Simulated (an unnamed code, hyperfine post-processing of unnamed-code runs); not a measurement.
# Na3CrF6: isotropic lines and sites in a paramagnetic 23Na spectrum

Calculated values: DFT, PBEsol+U, plane-wave PAW, default files (PAW set soft_2), collinear spin, scalar-relativistic (unnamed code), contact and point-dipole shifts scaled to 330 K with Θ = 0 K (a pure Curie law); spin-only moments, above the ordering temperature.

```xyz
20
Lattice="5.4913 0.0000 0.0000 0.0000 5.7021 0.0000 -5.4379 0.0000 7.9125" Properties=species:S:1:pos:R:3 pbc="T T T"
Cr   -2.7190    2.8510    3.9562
Cr    0.0000    0.0000    0.0000
Na    2.7456    2.8510    0.0000
Na    0.0267    0.0000    3.9562
Na    0.1002    2.5250    2.0183
Na    2.6721    5.3760    1.9379
Na   -0.0469    3.1771    5.8941
Na   -2.6187    0.3261    5.9745
F     1.1993    3.8601    3.5443
F     1.5730    1.0091    0.4119
F    -1.1460    1.8420    4.3681
F    -1.5196    4.6930    7.5006
F    -1.7985    4.4447    4.5142
F    -0.8671    1.5936    7.3545
F     1.8518    1.2574    3.3983
F     0.9205    4.1085    0.5579
F     3.3959    3.1670    2.1660
F    -0.6236    0.3160    1.7902
F    -3.3426    2.5351    5.7464
F     0.6770    5.3861    6.1222
```

23Na MAS at 11.7 T (131.8 MHz), 60 kHz, 330 K; contact and dipolar shift alone, no orbital or quadrupolar part; lines under 1.5 % of the strongest are left out. NMR lines, with heights relative to the strongest:

```
position (ppm)  intensity
          11.8         53
          75.9        2.6
         531.0        100
         986.1        2.7
```

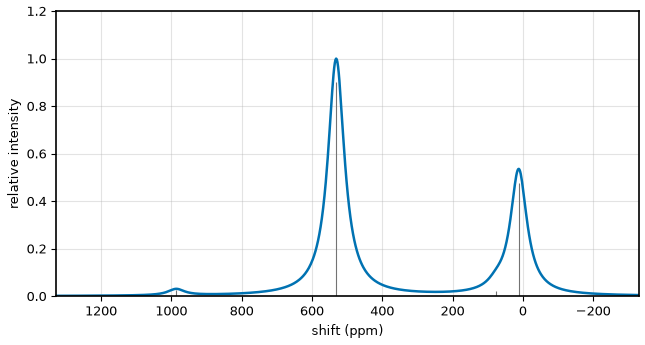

The NMR spectrum, broadened with Lorentzians of width 57 ppm; bars mark the lines.

Q: Find the isotropic shifts among the lines and assign them to the Na sites.

Sidebands are spaced by 455 ppm (the spinning rate over the resonance of 131.8 MHz). An isotropic line need not be the tallest: it is the area-weighted centre of its own family of sidebands, and the one that stays put when the rate is changed. Isotropic shifts: 12 ppm for atom 3 and the 1 atom equivalent to it (6 Cr through links of 140 to 146° (6)), reduced anisotropy -24 ppm; 531 ppm for atom 5 and the 3 atoms equivalent to it (4 Cr through links of 81 to 89° (2), 93 to 98° (3), 103 to 109° (2) and 126° (1)), reduced anisotropy -254 ppm. The families' total areas stand as 1:2, which settles the match.

Cost of the run (unnamed code, SCF and fields at the nuclei, PBEsol+U, spin-polarised, Na3CrF6, 20 atoms, k-mesh 5×4×3, cutoff 420 eV): 26 s of wall time on 4 threads of Arm Neoverse V2, shared host.

[Logs are printed without paths, hosts, clocks, repeated set-up lines and the standing remarks that a program may print on its own settings, such as how far it seeks lower states.]

[Hosts, paths, dates, database ids (printed as entryN), source tags and the programs' standing remarks are cut or masked in the printed files.]
